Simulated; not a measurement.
# Be₂B: zone-centre modes as displacements

Be₂B, cubic, space group Fm3̄m (No. 225). Drawn are two of the zone-centre modes. The arrows give direction and relative size of each atom's displacement. Modes computed with LDA by linear response (a plane-wave cutoff of 420 eV and 12 × 12 × 12 k-points).

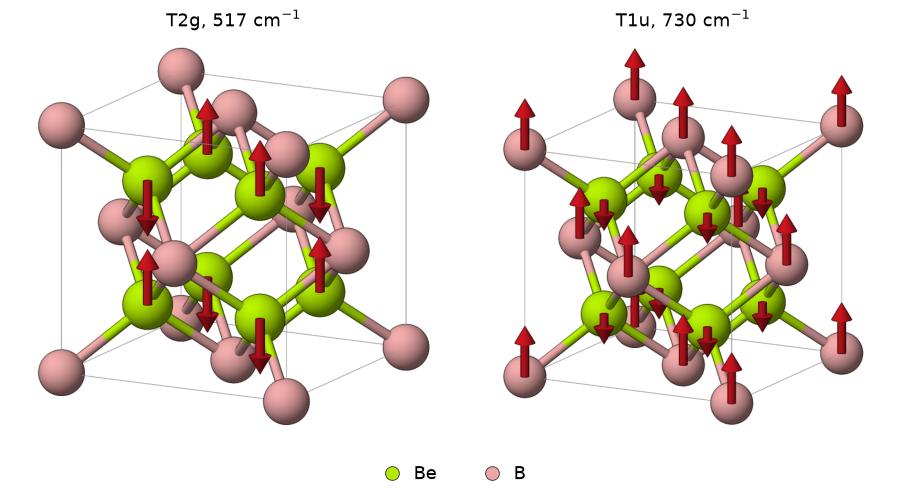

The T2g mode at 517 cm⁻¹ is threefold, so the motion can also point elsewhere; in it the B atom stays at rest and the Be atoms move. The T1u mode at 730 cm⁻¹ is threefold, so the motion can also point elsewhere; in it B has 63 % of the kinetic energy.

Run time: 1.8 s on 4 threads of Arm Neoverse V2, shared host (DFPT phonons, LDA, Be2B, 3 atoms, k-mesh 12×12×12, cutoff 420 eV).
